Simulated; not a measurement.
# Meshes and cutoff for the phonons of BePd (Pm-3m), part 2 of 3

Aim: how dense must the meshes and how high the cutoff be for the phonons of BePd (Pm-3m)?

DFT PBEsol, scalar-relativistic, plane waves, PAW.

So far, highest frequency on the path or at a solved wavevector (cm⁻¹): step 3 (phonons on a q mesh) 466; step 4 (q mesh 2×2×2) 466; step 6 (k-mesh 18×18×18, q mesh 6×6×6) 462. The relaxed cell has a = 2.798 Å (conventional setting).

## (7) The series together

Times are for 4 threads of Arm Neoverse V1, shared host. The series side by side:

| no. | q mesh | k-mesh | mean frequency (cm⁻¹) | lowest frequency on the path (cm⁻¹) | time | memory (GiB) |
| --- | --- | --- | --- | --- | --- | --- |
| 1 | 2×2×2 | 16×16×16 | 272.5 | 0 | 42 s | 0.76 |
| 2 | 3×3×3 | 18×18×18 | 271.2 | 0 | 2.4 min | 2.3 |
| 3 | 6×6×6 | 18×18×18 | 271.6 | 0 | 18 min | 3.8 |

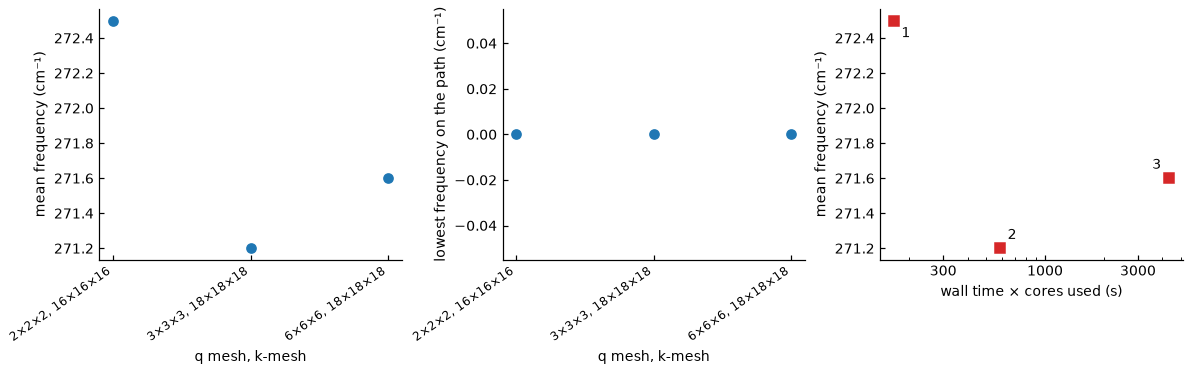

The series as plots; the last panel sets the first result against cost, with the runs numbered as in the table.

The runs together. Table of phonon density of states by wavenumber; read off at these points; values in 1/cm⁻¹/cell:

| wavenumber (cm⁻¹) | 2×2×2, 16×16×16 | 3×3×3, 18×18×18 | 6×6×6, 18×18×18 |
| --- | --- | --- | --- |
| 25.0 | 2.4e-4 | 2.6e-4 | 3.0e-4 |
| 50.0 | 0.00130 | 0.00129 | 0.00147 |
| 75.0 | 0.00407 | 0.00409 | 0.00447 |
| 100.0 | 0.0158 | 0.0178 | 0.0188 |
| 107.5 | 0.0419 | 0.0439 | 0.0448 |
| 125.0 | 0.0233 | 0.0225 | 0.0224 |
| 150.0 | 0.0236 | 0.0244 | 0.0208 |
| 175.0 | 0.0464 | 0.0377 | 0.0381 |
| 200.0 | 0.00805 | 0.00744 | 0.00741 |
| 225.0 | 0 | 0 | 0 |
| 250.0 | 0 | 0 | 0 |
| 275.0 | 0 | 0 | 0 |
| 300.0 | 0 | 0 | 0 |
| 325.0 | 0 | 0 | 0 |
| 350.0 | 0 | 0 | 0 |
| 375.0 | 0.0102 | 0.0540 | 0.0445 |
| 400.0 | 0.121 | 0.0572 | 0.0617 |
| 425.0 | 0.0114 | 0.0245 | 0.0153 |
| 450.0 | 0.00362 | - | 0.00283 |

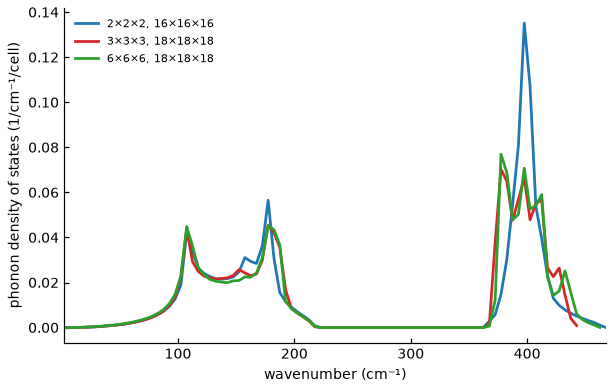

Phonon density of states, plotted against wavenumber.

The runs together, line C_V. C_V against temperature; values in J/mol-atom/K:

| temperature (K) | 2×2×2, 16×16×16 | 3×3×3, 18×18×18 | 6×6×6, 18×18×18 |
| --- | --- | --- | --- |
| 0 | 0 | 0 | 0 |
| 50 | 3.87 | 3.85 | 3.94 |
| 100 | 10.1 | 10.1 | 10.1 |
| 150 | 14.7 | 14.8 | 14.8 |
| 200 | 17.9 | 17.9 | 17.9 |
| 250 | 19.9 | 19.9 | 19.9 |
| 300 | 21.2 | 21.2 | 21.2 |
| 350 | 22.1 | 22.1 | 22.1 |
| 400 | 22.7 | 22.7 | 22.7 |
| 450 | 23.1 | 23.2 | 23.1 |
| 500 | 23.5 | 23.5 | 23.5 |
| 550 | 23.7 | 23.7 | 23.7 |
| 600 | 23.9 | 23.9 | 23.9 |
| 650 | 24.0 | 24.1 | 24.0 |
| 700 | 24.2 | 24.2 | 24.2 |
| 750 | 24.3 | 24.3 | 24.3 |
| 800 | 24.3 | 24.3 | 24.3 |
| 850 | 24.4 | 24.4 | 24.4 |
| 900 | 24.5 | 24.5 | 24.5 |
| 950 | 24.5 | 24.5 | 24.5 |
| 1000 | 24.6 | 24.6 | 24.6 |

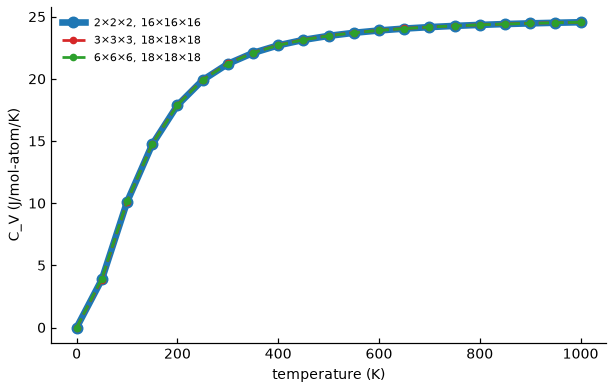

C_V, plotted against temperature.

## (8) Another k mesh, k-mesh 6×6×6, q mesh 2×2×2

The k mesh is changed to 6×6×6 on a small fixed q mesh, to find the coarsest that serves.

The input, input.yaml:

```yaml
crystal:
  lattice:
    - [2.7976391317, 0.0, 0.0]
    - [0.0, 2.7976391317, 0.0]
    - [0.0, 0.0, 2.7976391317]
  atoms:
    - { symbol: Be, position: [0.0, 0.0, 0.0] }
    - { symbol: Pd, position: [0.5, 0.5, 0.5] }
kpoints:
  mp_grid: { grid: [6, 6, 6] }
hamiltonian:
  xc: pbesol
scf:
  occupations: { method: methfessel_paxton, width: 0.15 }
output:
  eigenvalues: true
phonons:
  method: dfpt
  qmesh: [2, 2, 2]
  temperatures: { t_max: 1000, t_step: 50 }
  qpath:
    path:
      - [[0.0, 0.0, 0.0], [0.0, 0.5, 0.0], [0.5, 0.5, 0.0], [0.0, 0.0, 0.0], [0.5, 0.5, 0.5], [0.0, 0.5, 0.0]]
      - [[0.5, 0.5, 0.5], [0.5, 0.5, 0.0]]
    npoints: 10
```

Command:

```
$ dft run input.yaml --threads 4 --pin off --max-ram 7168MiB --backend cpu --events-out ev --progress --plain --runs-dir out
```

Numbers of over 12 decimals in the logs are rounded to 6 here.

Output:

```text
[...]
Crystal: 2 atoms, lattice volume = 21.897 Å³
Basis set: ecut = 420 eV, 437 PW (Γ), exchange–correlation on 40×40×40 points (8 copies of the dense FFT grid, shifted against one another)
Bands: 14, of which v1, the nominal top of the filled ones, is band 10 counted from 1 (9 counted from 0)
Symmetry: 48 space group operations
k-points: 20 of 216
[...]
SCF iter   1: F=—  HF=-6998.222076 eV  |F-HF|=—  |Δ(HF+E_count)|=         —  Δρ=1.09e-2  dr2=2.79e-2  ethr=1.77e-3  ⟨swp⟩=5.1  Hψ=1544  notcnv=0
[...]
SCF iter   7: F=-6998.216172 eV  HF=-6998.216172 eV  |F-HF|=0.00e0  |Δ(HF+E_count)|=  1.09e-11  S|Δr|=    0.00e0  Δρ=3.48e-8  dr2=1.38e-13  ethr=1.00e-12  ⟨swp⟩=5.0  Hψ=1030  notcnv=0
SCF 1 converged in 7 iterations: F = -6998.216172 eV  dr2 = 1.38e-13
[...]
SCF iter   3: F=-6998.216172 eV  HF=-6998.216172 eV  |F-HF|=9.09e-13  |Δ(HF+E_count)|=  2.73e-12  S|Δr|=    0.00e0  Δρ=8.18e-8  dr2=1.13e-12  ethr=1.00e-12  ⟨swp⟩=1.0  Hψ=642  notcnv=0
SCF 2 converged in 3 iterations: F = -6998.216172 eV  dr2 = 1.13e-12
[...]
SCF converged after 7 iterations
[...]
Free energy (F): -6998.216172 eV
[...]
Internal energy: -6998.213601 eV  (E = F + TS)
E sigma→0 (E₀):  -6998.215529 eV
Entropy (-TS):   -0.002571 eV (-1.285 meV/atom)
Fermi energy:    17.109844 eV
[...]
--- Band table (eV; the first three rows and the last of 20) ---
  k-point 0: bands = [... 6 lower, 11.4198, 14.7866, 14.7866, 14.7866, 22.5627, 22.5627, 22.5627, 31.5381]
  k-point 1: bands = [... 6 lower, 11.6912, 14.3076, 14.3076, 14.8226, 20.8601, 23.5351, 23.5351, 30.6782]
  k-point 2: bands = [... 6 lower, 12.2320, 13.5270, 13.5270, 14.8957, 18.2895, 25.7590, 25.7590, 29.1887]
  k-point 19: bands = [... 6 lower, 10.6220, 15.9243, 15.9243, 21.9847, 22.7654, 22.7654, 22.7654, 23.9983]
[...]
ASR residual: 8.517e-5 → 0.000e0 eV/Å²; symmetrization residual: 7.999e-7 eV/Å²
  ASR residual per site (eV/Å²): 8.52e-5 1.60e-5
  Γ frequencies (cm⁻¹): 0.00 0.00 0.00 381.76 381.76 381.76
--- Phonons (arbitrary-q DFPT): 4 irreducible q on the 2×2×2 mesh ---
[...]
interpolated dispersion: 62 rows × 6 modes
[...]
```

Wall time 5.4 s (4 threads of Arm Neoverse V1, shared host); peak memory 0.32 GiB; 19 s of CPU time.

The run finished; it serves as a test, and its numbers are not taken as the result.

## (9) Another k mesh, k-mesh 8×8×8, q mesh 2×2×2

The k mesh is changed to 8×8×8 on a small fixed q mesh, to find the coarsest that serves.

input.yaml: that of step 8 with these lines changed.

```diff
@@ -9,3 +9,3 @@
 kpoints:
-  mp_grid: { grid: [6, 6, 6] }
+  mp_grid: { grid: [8, 8, 8] }
 hamiltonian:
```

Output:

```text
[...]
Crystal: 2 atoms, lattice volume = 21.897 Å³
Basis set: ecut = 420 eV, 437 PW (Γ), exchange–correlation on 40×40×40 points (8 copies of the dense FFT grid, shifted against one another)
Bands: 14, of which v1, the nominal top of the filled ones, is band 10 counted from 1 (9 counted from 0)
Symmetry: 48 space group operations
k-points: 35 of 512
[...]
SCF iter   1: F=—  HF=-6998.258644 eV  |F-HF|=—  |Δ(HF+E_count)|=         —  Δρ=9.40e-3  dr2=2.00e-2  ethr=1.77e-3  ⟨swp⟩=5.0  Hψ=2726  notcnv=0
[...]
SCF iter   6: F=-6998.253756 eV  HF=-6998.253756 eV  |F-HF|=9.09e-12  |Δ(HF+E_count)|=  3.98e-10  S|Δr|=    0.00e0  Δρ=3.25e-7  dr2=9.46e-12  ethr=1.00e-12  ⟨swp⟩=4.3  Hψ=2152  notcnv=0
SCF 1 converged in 6 iterations: F = -6998.253756 eV  dr2 = 9.46e-12
[...]
SCF iter   3: F=-6998.253756 eV  HF=-6998.253756 eV  |F-HF|=1.82e-12  |Δ(HF+E_count)|=  9.09e-13  S|Δr|=    0.00e0  Δρ=6.35e-8  dr2=8.60e-13  ethr=1.00e-12  ⟨swp⟩=1.0  Hψ=1121  notcnv=0
SCF 2 converged in 3 iterations: F = -6998.253756 eV  dr2 = 8.60e-13
[...]
SCF converged after 6 iterations
[...]
Free energy (F): -6998.253756 eV
[...]
Internal energy: -6998.251281 eV  (E = F + TS)
E sigma→0 (E₀):  -6998.253137 eV
Entropy (-TS):   -0.002475 eV (-1.237 meV/atom)
Fermi energy:    17.091042 eV
Step filling:    the computed levels leave a gap of 0.0957 eV = 0.6 smearing widths at the electron count; against every level under it full and every level over it empty, smearing changes F+E_penalty+E_count by +0.363 meV and its σ→0 estimate by +0.982 meV
[...]
--- Band table (eV; the first three rows and the last of 35) ---
  k-point 0: bands = [... 6 lower, 11.4247, 14.7924, 14.7924, 14.7924, 22.5602, 22.5602, 22.5602, 31.5383]
  k-point 1: bands = [... 6 lower, 11.5824, 14.5020, 14.5020, 14.8135, 21.5019, 23.1279, 23.1279, 31.0227]
  k-point 2: bands = [... 6 lower, 11.9724, 13.8994, 13.8994, 14.8649, 19.5006, 24.5599, 24.5599, 29.9020]
  k-point 34: bands = [... 6 lower, 10.6249, 15.9305, 15.9305, 21.9810, 22.7670, 22.7670, 22.7670, 23.9984]
[...]
ASR residual: 1.111e-4 → 0.000e0 eV/Å²; symmetrization residual: 3.400e-8 eV/Å²
  ASR residual per site (eV/Å²): 1.07e-4 1.11e-4
  Γ frequencies (cm⁻¹): 0.00 0.00 0.00 382.37 382.37 382.37
--- Phonons (arbitrary-q DFPT): 4 irreducible q on the 2×2×2 mesh ---
[...]
interpolated dispersion: 62 rows × 6 modes
[...]
```

Elapsed: 8.7 s, on 4 threads; peak memory 0.39 GiB.

The run finished; it serves as a test, and its numbers are not taken as the result.

## (10) Another k mesh, k-mesh 12×12×12, q mesh 2×2×2

The k mesh is changed to 12×12×12 on a small fixed q mesh, to find the coarsest that serves.

input.yaml: that of step 9 with these lines changed.

```diff
@@ -9,3 +9,3 @@
 kpoints:
-  mp_grid: { grid: [8, 8, 8] }
+  mp_grid: { grid: [12, 12, 12] }
 hamiltonian:
```

Output:

```text
[...]
Crystal: 2 atoms, lattice volume = 21.897 Å³
Basis set: ecut = 420 eV, 437 PW (Γ), exchange–correlation on 40×40×40 points (8 copies of the dense FFT grid, shifted against one another)
Bands: 14, of which v1, the nominal top of the filled ones, is band 10 counted from 1 (9 counted from 0)
Symmetry: 48 space group operations
k-points: 84 of 1728
[...]
k-point 83: bands = [... 6 lower, 10.6316, 15.9479, 15.9479, 21.9755, 22.7701, 22.7701, 22.7701, 24.0013]
[...]
ASR residual: 8.309e-5 → 0.000e0 eV/Å²; symmetrization residual: 5.680e-7 eV/Å²
  ASR residual per site (eV/Å²): 8.31e-5 2.31e-5
  Γ frequencies (cm⁻¹): 0.00 0.00 0.00 380.89 380.89 380.89
--- Phonons (arbitrary-q DFPT): 4 irreducible q on the 2×2×2 mesh ---
[...]
interpolated dispersion: 62 rows × 6 modes
[...]
[key lines of the parts left out:]
SCF converged after 7 iterations
Free energy (F): -6998.242942 eV
Fermi energy:    17.173184 eV
```

It took 21 s on 4 threads; peak memory 0.54 GiB; 78 s of CPU time.

The highest optical mode at the zone centre (no LO-TO term) is 380.9 cm⁻¹, +1.2 cm⁻¹ against the base run.

## (11) Another k mesh, q mesh 2×2×2

The k mesh is changed to 16×16×16 on a small fixed q mesh, to find the coarsest that serves.

input.yaml: that of step 10 with these lines changed.

```diff
@@ -9,3 +9,3 @@
 kpoints:
-  mp_grid: { grid: [12, 12, 12] }
+  mp_grid: { grid: [16, 16, 16] }
 hamiltonian:
```

Output:

```text
[...]
Crystal: 2 atoms, lattice volume = 21.897 Å³
Basis set: ecut = 420 eV, 437 PW (Γ), exchange–correlation on 40×40×40 points (8 copies of the dense FFT grid, shifted against one another)
Bands: 14, of which v1, the nominal top of the filled ones, is band 10 counted from 1 (9 counted from 0)
Symmetry: 48 space group operations
k-points: 165 of 4096
[...]
k-point 164: bands = [... 6 lower, 10.6298, 15.9432, 15.9432, 21.9758, 22.7696, 22.7696, 22.7696, 23.9996]
[...]
ASR residual: 1.490e-4 → 0.000e0 eV/Å²; symmetrization residual: 8.088e-7 eV/Å²
  ASR residual per site (eV/Å²): 8.38e-5 1.49e-4
  Γ frequencies (cm⁻¹): 0.00 0.00 0.00 379.68 379.68 379.68
--- Phonons (arbitrary-q DFPT): 4 irreducible q on the 2×2×2 mesh ---
[...]
interpolated dispersion: 62 rows × 6 modes
[...]
[key lines of the parts left out:]
SCF converged after 6 iterations
Free energy (F): -6998.246168 eV
Fermi energy:    17.175830 eV
```

It took 42 s on 4 threads; peak memory 0.7 GiB.

Frequencies (cm⁻¹) solved at each irreducible wavevector; negative means imaginary. Frequencies by wavevector, by row:

| q in reciprocal lattice units | star | mode 1 | mode 2 | mode 3 | mode 4 | mode 5 | mode 6 |
| --- | --- | --- | --- | --- | --- | --- | --- |
| 0 0 0 | 1 | 0 | 0 | 0 | 379.7 | 379.7 | 379.7 |
| 0 0 -0.5 | 3 | 108.1 | 108.1 | 218.2 | 418.8 | 418.8 | 465.6 |
| 0 -0.5 -0.5 | 3 | 108.3 | 158.9 | 158.9 | 363.7 | 375 | 375 |
| -0.5 -0.5 -0.5 | 1 | 182.2 | 182.2 | 182.2 | 415 | 415 | 415 |

The highest optical mode at the zone centre (no LO-TO term) is 379.7 cm⁻¹, +0.0 cm⁻¹ against the base run.

## (12) Another k mesh, k-mesh 24×24×24, q mesh 2×2×2

The k mesh is changed to 24×24×24 on a small fixed q mesh, to find the coarsest that serves.

input.yaml: that of step 11 with these lines changed.

```diff
@@ -9,3 +9,3 @@
 kpoints:
-  mp_grid: { grid: [16, 16, 16] }
+  mp_grid: { grid: [24, 24, 24] }
 hamiltonian:
```

Output:

```text
[...]
Crystal: 2 atoms, lattice volume = 21.897 Å³
Basis set: ecut = 420 eV, 437 PW (Γ), exchange–correlation on 40×40×40 points (8 copies of the dense FFT grid, shifted against one another)
Bands: 14, of which v1, the nominal top of the filled ones, is band 10 counted from 1 (9 counted from 0)
Symmetry: 48 space group operations
k-points: 455 of 13824
[...]
k-point 454: bands = [... 6 lower, 10.6299, 15.9438, 15.9438, 21.9763, 22.7695, 22.7695, 22.7695, 24.0001]
[...]
ASR residual: 2.144e-4 → 0.000e0 eV/Å²; symmetrization residual: 7.570e-8 eV/Å²
  ASR residual per site (eV/Å²): 8.64e-5 2.14e-4
  Γ frequencies (cm⁻¹): 0.00 0.00 0.00 380.73 380.73 380.73
--- Phonons (arbitrary-q DFPT): 4 irreducible q on the 2×2×2 mesh ---
[...]
interpolated dispersion: 62 rows × 6 modes
[...]
[key lines of the parts left out:]
SCF converged after 6 iterations
Free energy (F): -6998.245124 eV
Fermi energy:    17.183798 eV
```

Elapsed: 2 min, on 4 threads; peak memory 1.7 GiB.

The highest optical mode at the zone centre (no LO-TO term) is 380.7 cm⁻¹, +1.1 cm⁻¹ against the base run.

## (13) The series together

Times are for 4 threads of Arm Neoverse V1, shared host. Results by setting:

| no. | k-mesh | lowest mode on the q mesh (acoustic modes at Γ apart) (cm⁻¹) | highest frequency on the path or at a solved wavevector (cm⁻¹) | time | memory (GiB) |
| --- | --- | --- | --- | --- | --- |
| 1 | 12×12×12 | 107.4 | 454.3 | 21 s | 0.54 |
| 2 | 16×16×16 | 108.1 | 465.6 | 42 s | 0.70 |
| 3 | 24×24×24 | 108.4 | 456.2 | 2 min | 1.7 |

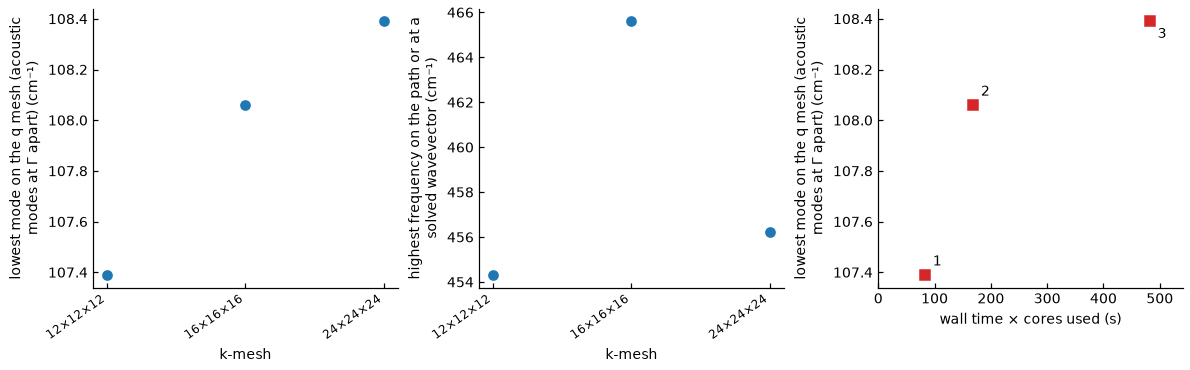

The series as plots; the last panel sets the first result against cost, with the runs numbered as in the table.

The phonon density of states has structure finer than the step of the table below, so its rows give means over 20 cm⁻¹, whole bins alone (the curve runs from 2.5 to 458 cm⁻¹). Peaks (cm⁻¹: height): 12×12×12 177.5: 0.0561, 397.5: 0.149; 16×16×16 107.5: 0.0419, 177.5: 0.0565, 397.5: 0.135; 24×24×24 112.5: 0.0406, 177.5: 0.0583, 397.5: 0.145.

The runs together. Phonon density of states against wavenumber; means over each step; values in 1/cm⁻¹/cell:

| wavenumber (cm⁻¹) | 12×12×12 | 16×16×16 | 24×24×24 |
| --- | --- | --- | --- |
| 20 | 1.7e-4 | 1.6e-4 | 1.6e-4 |
| 40 | 8.3e-4 | 8.0e-4 | 8.1e-4 |
| 60 | 0.00224 | 0.00216 | 0.00217 |
| 80 | 0.00549 | 0.00534 | 0.00529 |
| 100 | 0.0190 | 0.0200 | 0.0183 |
| 120 | 0.0283 | 0.0271 | 0.0289 |
| 140 | 0.0225 | 0.0220 | 0.0226 |
| 160 | 0.0288 | 0.0288 | 0.0292 |
| 180 | 0.0342 | 0.0340 | 0.0334 |
| 200 | 0.00772 | 0.00837 | 0.00808 |
| 220 | 7.7e-4 | 0.00119 | 0.00103 |
| 240 | 0 | 0 | 0 |
| 260 | 0 | 0 | 0 |
| 280 | 0 | 0 | 0 |
| 300 | 0 | 0 | 0 |
| 320 | 0 | 0 | 0 |
| 340 | 0 | 0 | 0 |
| 360 | 6.1e-4 | 9.2e-4 | 4.7e-4 |
| 380 | 0.0266 | 0.0278 | 0.0263 |
| 400 | 0.0962 | 0.0916 | 0.0957 |
| 420 | 0.0217 | 0.0221 | 0.0223 |
| 440 | 0.00454 | 0.00592 | 0.00480 |

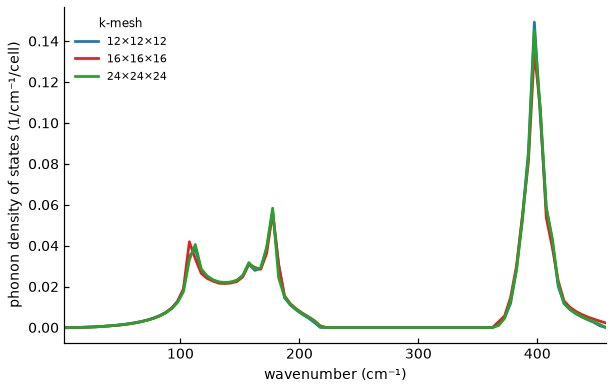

Phonon density of states against wavenumber.

The runs together, line C_V. Table of C_V by temperature; values in J/mol-atom/K:

| temperature (K) | 12×12×12 | 16×16×16 = 24×24×24 |
| --- | --- | --- |
| 0 | 0 | 0 |
| 50 | 3.89 | 3.87 |
| 100 | 10.1 | 10.1 |
| 150 | 14.8 | 14.7 |
| 200 | 17.9 | 17.9 |
| 250 | 19.9 | 19.9 |
| 300 | 21.2 | 21.2 |
| 350 | 22.1 | 22.1 |
| 400 | 22.7 | 22.7 |
| 450 | 23.1 | 23.1 |
| 500 | 23.5 | 23.5 |
| 550 | 23.7 | 23.7 |
| 600 | 23.9 | 23.9 |
| 650 | 24.0 | 24.0 |
| 700 | 24.2 | 24.2 |
| 750 | 24.3 | 24.3 |
| 800 | 24.3 | 24.3 |
| 850 | 24.4 | 24.4 |
| 900 | 24.5 | 24.5 |
| 950 | 24.5 | 24.5 |
| 1000 | 24.6 | 24.6 |

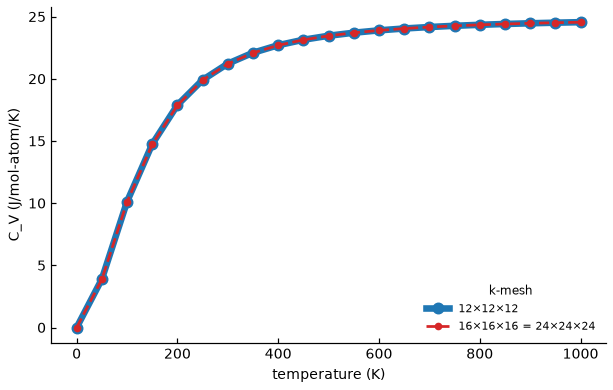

C_V, plotted against temperature.

(Part 2 of 3 ends here.)

[Logs are printed without paths, hosts, clocks, repeated set-up lines and the standing remarks that a program may print on its own settings, such as how far it seeks lower states.]

[Hosts, paths, dates, database ids (printed as entryN), source tags and the programs' standing remarks are cut or masked in the printed files.]
